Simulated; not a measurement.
LaPt$_{2}$B$_{2}$C: single-point calculation (part 1 of 2)

The run: single-point calculation of LaPt$_{2}$B$_{2}$C (6 atoms in the cell). Method and program: DFT PBEsol, spin-orbit coupling, plane waves, PAW.

The structure derives from a Materials Project entry. It belongs to a series of runs on one base structure; here: spin-orbit coupling: topological invariants. Figures and captions count atoms from 1; the log counts them from 0 in places.

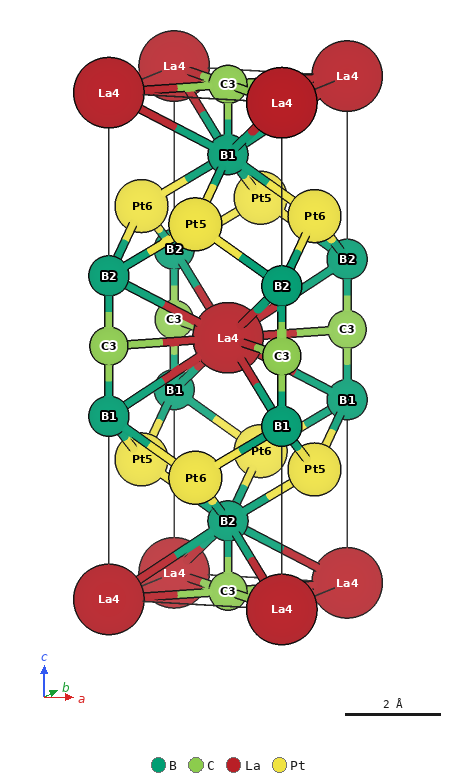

*The structure as given in the input (ball-and-stick view of the cell 2 times as large as that of the calculation, set on its symmetry axes, seen slightly off an axis; atoms are numbered from 1 in the order of the input).*

## Input
```yaml
crystal:
  lattice:
    - [-1.9476603729, 1.9476603729, 5.4035438013]
    - [1.9476603729, -1.9476603729, 5.4035438013]
    - [1.9476603729, 1.9476603729, -5.4035438013]
  atoms:
    - { symbol: B, position: [0.3614615344, 0.3614615344, 0.0] }
    - { symbol: B, position: [0.6385384656, 0.6385384656, 0.0] }
    - { symbol: C, position: [0.5, 0.5, 0.0] }
    - { symbol: La, position: [0.0, 0.0, 0.0] }
    - { symbol: Pt, position: [0.75, 0.25, 0.5] }
    - { symbol: Pt, position: [0.25, 0.75, 0.5] }
basis:
  ecutwfc: 420
  ecutrho_ratio: 4
kpoints:
  mp_grid: { grid: [8, 8, 8] }
hamiltonian:
  xc: pbesol
scf:
  occupations: { method: gaussian, width: 0.05 }
output:
  forces: true
  stress: true
  eigenvalues: true
  populations: true
  hubbard: { sites: [{ species: La, l: f }] }
  topological_invariants: true
magnetization:
  noncollinear: true
  spin_orbit: true
```

Hardware: 8 threads of Intel Xeon @ 2.90GHz (Ice Lake), 32 GiB of memory available, shared host.

Run as:
```bash
dft run input.yaml --threads 8 --pin off --max-ram 15360MiB --backend cpu --events-out ev --progress --plain --runs-dir out
```

## The program's output
```
basis.fft_grid_basis auto: the FFT boxes are laid along the combinations [[1, 0, 1], [0, 1, 1], [0, 0, 1]] of the cell's own vectors, 3.895, 3.895 and 6.065 Å long. The dense box has 27×27×45 points. Along the cell's own vectors, as sized, it would have 45×45×45, 2.78 times as many. Of the 16 symmetry operations that the crystal satisfies within crystal.symmetry.tolerance (time reversal apart; of a slab, those that keep its plane) the dense box along the cell's own vectors carries 16, and the one as laid loses 12 of those. basis.fft_grid_basis: typed keeps the cell's own vectors: state it where this run's energies or levels are differenced outside the engine with another run's, or held beside a run that keeps those vectors.
La: projections on atomic orbitals take those of the free atom [Kr 4d10] 4f0 5s2 5p6 5d1 6s2, of charge +0.00 (hamiltonian.pseudopotentials.projection_atoms); the dataset's partial waves leave at most 8.5e-6 of an orbital's norm unspanned inside its sphere
band count auto-derived: 86 (N_el = 57.0; filled up to band 57; 70 without output.topological_invariants, output.pair_interaction, output.eigenstates.de_dk, output.active_space.bands or, under a hybrid functional, output.transmission)
Engine: dft, x86_64-unknown-linux-gnu
Pseudopotentials: kind: paw_fr
Pseudopotential: B, paw_fr, valence charge 3, recommended cutoff 420 eV (normal), B.paw#standard-fr
Pseudopotential: C, paw_fr, valence charge 4, recommended cutoff 420 eV (normal), C.paw#standard-fr
Pseudopotential: La, paw_fr, valence charge 11, recommended cutoff 420 eV (normal), La.paw#standard-fr
Pseudopotential: Pt, paw_fr, valence charge 18, recommended cutoff 420 eV (normal), Pt.paw#standard-fr
Functional definition: PBEsol
  exchange = pbesol_x
  correlation = pbesol_c
non-collinear run that drives no moment, with spin-orbit: no starting moment large enough to seed its density (crystal.atoms[].spin), no starting occupations that ask for one, no magnetisation constraint and no magnetic field, so the semilocal B_xc is pinned to zero
Crystal: 6 atoms, lattice volume = 81.991 Å³
Basis set: ecut = 420 eV, 1631 PW (Γ), FFT grids on a1+a3, a2+a3, a3, exchange–correlation on 54×54×90 points (8 copies of the dense FFT grid, shifted against one another)
Bands: 86, of which v1, the nominal top of the filled ones, is band 57 counted from 1 (56 counted from 0)
Symmetry: 16 space group operations + 16 with time reversal
Magnetic group: BNS 139.532 (UNI 1192), of the structure as read, at distance tolerance 4.3e-5 Å
k-points: 59 of 512
Projection manifold: j_resolved (fully-relativistic pseudo-atomic orbitals)
Non-local potential: B, projectors of the file, l = 0: 2, l = 1: 4, l = 2: 2
Non-local potential: C, projectors of the file, l = 0: 2, l = 1: 4, l = 2: 2
Non-local potential: La, projectors of the file, l = 0: 3, l = 1: 4, l = 2: 4, l = 3: 6
Non-local potential: Pt, projectors of the file, l = 0: 3, l = 1: 4, l = 2: 4, l = 3: 2
PAW form: soft (Blöchl's): semilocal exchange-correlation on the pseudo side does not see the compensation charge
PAW frozen core: B, regenerated for the run's functional, and the local potential with it (the file was generated under x = pbe(κ = 0.804, μ = 0.2195149727645171), c = pbe(β = 0.06672455060314922))
PAW frozen core: C, regenerated for the run's functional, and the local potential with it (the file was generated under x = pbe(κ = 0.804, μ = 0.2195149727645171), c = pbe(β = 0.06672455060314922))
PAW frozen core: La, regenerated for the run's functional, and the local potential with it (the file was generated under x = pbe(κ = 0.804, μ = 0.2195149727645171), c = pbe(β = 0.06672455060314922))
PAW frozen core: Pt, regenerated for the run's functional, and the local potential with it (the file was generated under x = pbe(κ = 0.804, μ = 0.2195149727645171), c = pbe(β = 0.06672455060314922))
PAW one-centre angular grid: B, 110 points (default); XC on 64 Gauss nodes
PAW one-centre angular grid: C, 110 points (default); XC on 64 Gauss nodes
PAW one-centre angular grid: La, 590 points (default); XC on 64 Gauss nodes
PAW one-centre angular grid: Pt, 590 points (default); XC on 64 Gauss nodes
Initial density: superposition of atomic densities (chi_scale 0.1, normalization cell, long waves kept (reshape's long-wave potential 0.00 eV rms))
Initial wavefunctions: pseudopotential atomic-orbital guess
Functional: x = pbesol(κ = 0.804, μ = 0.12345679012345678), c = pbesol(β = 0.046)
SCF iter   1: F=—  HF=-31578.622324 eV  |F-HF|=—  |Δ(HF+E_count)|=         —  Δρ=4.75e-1  dr2=4.50e2  dr2_m=0.00e0 (ungated)  ethr=3.10e-3  |M|=0.00e0 ∫|m|=0.00e0 μB  |m|>n=0.0e0 m-floor=0.0e0 τ_xc=0.0e0  β_m=0.30  ⟨swp⟩=5.6  Hψ=11195  notcnv=0  defer=104
preconditioner: auto → Kerker (q_TF=auto, 2.568 Å⁻¹)  [metal: Δε(μ)=0.004 eV  Ē_g=8.575 eV  σ=0.050 eV  W_gap=0.04  n_scr=32 (ndim 8)  ℏωp=25.6 eV  f_vac=0.000  D(μ)=16.51/eV (n_scr^D=294)]
spin=Noncollinear: Kerker preconditioning applied to the charge; magnetization (m_x, m_y, m_z) channels mix plain (no charge-response kernel on spin).
SCF iter   2: F=—  HF=-31562.340825 eV  |F-HF|=—  |Δ(HF+E_count)|=    1.63e1  Δρ=1.06e-1  dr2=1.21e1  dr2_m=0.00e0 (ungated)  ethr=3.10e-3  |M|=0.00e0 ∫|m|=0.00e0 μB  |m|>n=0.0e0 m-floor=0.0e0 τ_xc=0.0e0  β_m=0.28  ⟨swp⟩=4.9  Hψ=6192  notcnv=0  defer=1068
preconditioner: auto → Resta (q_TF=auto, 2.568 Å⁻¹)  ε∞=5.4  [insulator: Δε(μ)=0.053 eV  Ē_g=12.242 eV  σ=0.050 eV  W_gap=0.53  n_scr=32 (ndim 8)  ℏωp=25.6 eV  f_vac=0.000  D(μ)=3.05/eV (n_scr^D=32)  ε∞_Penn≈5.4]
spin=Noncollinear: Resta preconditioning applied to the charge; magnetization (m_x, m_y, m_z) channels mix plain (no charge-response kernel on spin).
SCF iter   3: F=—  HF=-31560.062955 eV  |F-HF|=—  |Δ(HF+E_count)|=    2.28e0  Δρ=7.53e-2  dr2=4.94e0  dr2_m=0.00e0 (ungated)  ethr=3.10e-3  |M|=0.00e0 ∫|m|=0.00e0 μB  |m|>n=0.0e0 m-floor=0.0e0 τ_xc=0.0e0  β_m=0.53  ⟨swp⟩=2.4  Hψ=4316  notcnv=0  defer=1352
SCF iter   4: F=—  HF=-31558.331668 eV  |F-HF|=—  |Δ(HF+E_count)|=    1.73e0  Δρ=3.21e-2  dr2=1.01e0  dr2_m=0.00e0 (ungated)  ethr=3.10e-3  |M|=0.00e0 ∫|m|=0.00e0 μB  |m|>n=0.0e0 m-floor=0.0e0 τ_xc=0.0e0  β_m=0.65  ⟨swp⟩=3.6  Hψ=3764  notcnv=0  defer=1358
SCF iter   5: F=—  HF=-31558.017753 eV  |F-HF|=—  |Δ(HF+E_count)|=   3.14e-1  Δρ=1.36e-2  dr2=2.74e-1  dr2_m=0.00e0 (ungated)  ethr=1.76e-3  |M|=0.00e0 ∫|m|=0.00e0 μB  |m|>n=0.0e0 m-floor=0.0e0 τ_xc=0.0e0  β_m=0.81  ⟨swp⟩=2.3  Hψ=4095  notcnv=0  defer=1364
SCF iter   6: F=—  HF=-31557.949794 eV  |F-HF|=—  |Δ(HF+E_count)|=   6.80e-2  Δρ=6.45e-3  dr2=6.64e-2  dr2_m=0.00e0 (ungated)  ethr=4.80e-4  |M|=0.00e0 ∫|m|=0.00e0 μB  |m|>n=0.0e0 m-floor=0.0e0 τ_xc=0.0e0  β_m=0.79  ⟨swp⟩=3.6  Hψ=3133  notcnv=0  defer=1368
SCF iter   7: F=—  HF=-31557.931157 eV  |F-HF|=—  |Δ(HF+E_count)|=   1.86e-2  Δρ=2.16e-3  dr2=8.11e-3  dr2_m=0.00e0 (ungated)  ethr=1.17e-4  |M|=0.00e0 ∫|m|=0.00e0 μB  |m|>n=0.0e0 m-floor=0.0e0 τ_xc=0.0e0  β_m=0.89  ⟨swp⟩=3.6  Hψ=3549  notcnv=0  defer=1364
SCF iter   8: F=—  HF=-31557.929457 eV  |F-HF|=—  |Δ(HF+E_count)|=   1.70e-3  Δρ=1.15e-3  dr2=2.17e-3  dr2_m=0.00e0 (ungated)  ethr=1.42e-5  |M|=0.00e0 ∫|m|=0.00e0 μB  |m|>n=0.0e0 m-floor=0.0e0 τ_xc=0.0e0  β_m=0.95  ⟨swp⟩=2.2  Hψ=3551  notcnv=0  defer=1362
SCF iter   9: F=—  HF=-31557.928817 eV  |F-HF|=—  |Δ(HF+E_count)|=   6.40e-4  Δρ=1.53e-4  dr2=4.25e-5  dr2_m=0.00e0 (ungated)  ethr=3.80e-6  |M|=0.00e0 ∫|m|=0.00e0 μB  |m|>n=0.0e0 m-floor=0.0e0 τ_xc=0.0e0  β_m=0.97  ⟨swp⟩=2.2  Hψ=3343  notcnv=0  defer=1360
SCF iter  10: F=—  HF=-31557.928536 eV  |F-HF|=—  |Δ(HF+E_count)|=   2.81e-4  Δρ=8.66e-6  dr2=5.27e-8  dr2_m=0.00e0 (ungated)  ethr=1.75e-10  |M|=0.00e0 ∫|m|=0.00e0 μB  |m|>n=0.0e0 m-floor=0.0e0 τ_xc=0.0e0  β_m=0.99  ⟨swp⟩=12.2  Hψ=18243  notcnv=0
SCF iter  11: F=-31557.928536 eV  HF=-31557.928536 eV  |F-HF|=3.57e-9  |Δ(HF+E_count)|=   6.28e-9  Δρ=1.88e-6  dr2=4.91e-9  dr2_m=0.00e0 (ungated)  ethr=9.24e-11  |M|=0.00e0 ∫|m|=0.00e0 μB  |m|>n=0.0e0 m-floor=0.0e0 τ_xc=0.0e0  ⟨swp⟩=2.9  Hψ=6637  notcnv=0
Converged-ψ floor refinement (derivative, response, wavefunction or occupation consumer): ⟨swp⟩=5.9  Hψ=20414  notcnv=0
SCF 1 converged in 11 iterations: F = -31557.928536 eV  dr2 = 4.91e-9
  greatest PAW one-centre occupation: 1.000 electrons in one spin orbital (limit 2), on the Pt atom at site 5 (counted from 0), in its partial waves of l = 0
```

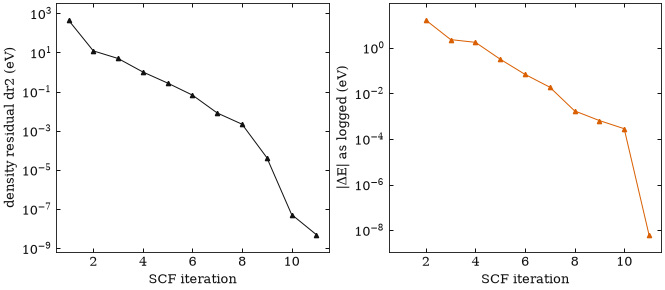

*Convergence of the self-consistent field: density residual dr2 and size of the energy change against the SCF iteration.*

The residual falls at every step.

```
SCF converged after 11 iterations
Magnetization: |M| = 0.0000 μB,  M = (+0.0000, +0.0000, +0.0000) μB
Absolute magnetization: 0.0000 μB (∫|m|)
  site 0: m = (+0.0000, +0.0000, +0.0000) μB, |m| = 0.0000 μB  (R = 0.62 Å)
  site 1: m = (+0.0000, +0.0000, +0.0000) μB, |m| = 0.0000 μB  (R = 0.62 Å)
  site 2: m = (+0.0000, +0.0000, +0.0000) μB, |m| = 0.0000 μB  (R = 0.62 Å)
  site 3: m = (+0.0000, +0.0000, +0.0000) μB, |m| = 0.0000 μB  (R = 1.14 Å)
  site 4: m = (+0.0000, +0.0000, +0.0000) μB, |m| = 0.0000 μB  (R = 0.94 Å)
  site 5: m = (+0.0000, +0.0000, +0.0000) μB, |m| = 0.0000 μB  (R = 0.94 Å)
Free energy (F): -31557.928536 eV
Harris-Foulkes:  -31557.928536 eV  (|F-HF|=3.57e-9)
Internal energy: -31557.925485 eV  (E = F + TS)
E sigma→0 (E₀):  -31557.927010 eV
Entropy (-TS):   -0.003051 eV (-0.508 meV/atom)
Fermi energy:    16.407684 eV
--- Per-component energies (eV) ---
  E_band       = -443.661472
  E_kinetic    = 1650.701334
  E_local      = -5067.599085  (includes V_loc(G=0)·N_el)
  E_nonlocal   = 526.309589
  E_hartree    = 1992.883142
  E_xc         = -772.073120
  E_vxc        = -889.539114  (∫ρ·V_xc dr)
  E_paw        = -24263.298775  (= ΣΔE_a)
  E_vpaw       = -649.295376  (= ΣTr[D̂ρ^β])
  E_aug_tail   = 0.000297  (compensation charges beyond the density's cutoff)
  E_ewald      = -5625.654312
  E_core_change = 0.805445  (= ΣΔE_core)
  E_smearing   = -0.003051  (= −TS)
  E_closure    = 0.000000  (closes the sum)
  Σ components = -31557.928536   (vs F -31557.928536, Δ=0.00e0)
--- Forces (eV/Å), atoms counted from 1 ---
  atom   1  B      0.00000000    -0.00000000     0.04225806
  atom   2  B      0.00000000    -0.00000000    -0.04225806
  atom   3  C     -0.00000000     0.00000000    -0.00000000
  atom   4  La     0.00000000     0.00000000    -0.00000000
  atom   5  Pt     0.00000000     0.00000000     0.00000000
  atom   6  Pt     0.00000000     0.00000000     0.00000000
  max |Σ_I F_I| component: 6.94e-18 eV/Å
```

The PBEsol single point with spin-orbit coupling behind this (6 atoms in its input) took 18 s (wall time) on 8 threads of Intel Xeon Platinum 8375C (Ice Lake). The machine was shared, so the time is rough. The program was a development build.
